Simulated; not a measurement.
Here is a crystal structure:

```
Na Tm
1.0
     3.26441    0.00000    0.00000
    -1.63221    2.82706    0.00000
     0.00000    0.00000    5.91464
Na Tm
1 1
Cartesian
  0.0000 0.0000 0.0000
  1.6322 0.9424 2.9573
```

**Say what kind of structure these coordinates give.**

The structure is one of NaTm. The atoms follow space group P-6m2 (No. 187); the Bravais lattice is primitive hexagonal. The cell holds 2 atoms (1 Na, 1 Tm), Z = 1. Na sits among six Na and six Tm in a distorted anticuboctahedral arrangement (3.26 Å to Na, 3.51 Å to Tm). Each Tm atom is coordinated by six Na and six Tm in a distorted anticuboctahedral arrangement (3.51 Å to Na, 3.26 Å to Tm). The bonds build a three-dimensional framework.

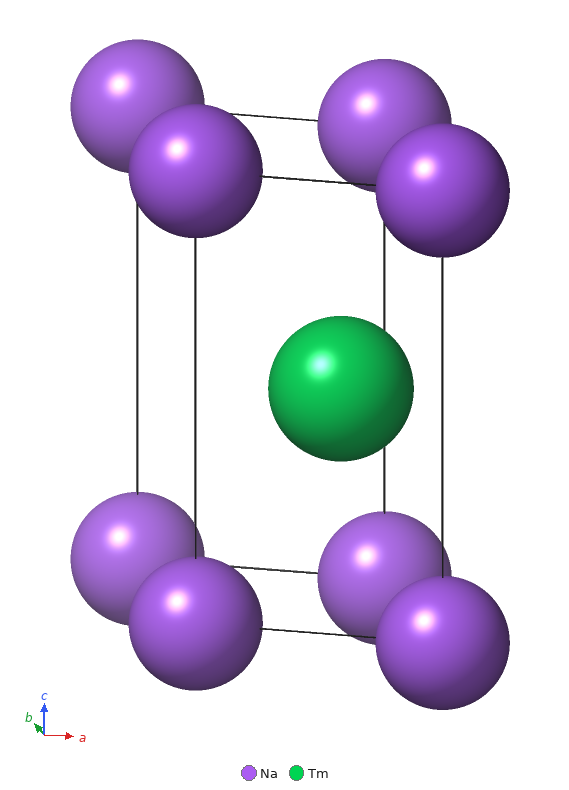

Spheres-only drawing of the structure, looking slightly off an axis. One conventional unit cell is outlined, and atoms on its boundary appear in each equivalent place. Colours: sodium purple, thulium green.

The initial geometry was a structure listed in the Materials Project. The cell was then strained or its atoms displaced on purpose. It went into a calculation with the program.

At this level of theory the cell isn't at rest (compressed, at 7 GPa), so its distances can differ from those at equilibrium, the more so the softer the solid.

Timing: the run behind this (2 atoms in its input) took 2.5 min of wall time on one thread of AMD EPYC 9R45 (Zen 5), with a peak memory of 0.92 GiB. Launch command: `dft run input.yaml --threads 1 --pin off --max-ram 3072MiB --backend cpu --events-out ev --progress --plain --runs-dir out`. The host was shared, so the time is rough. The program was a development build.
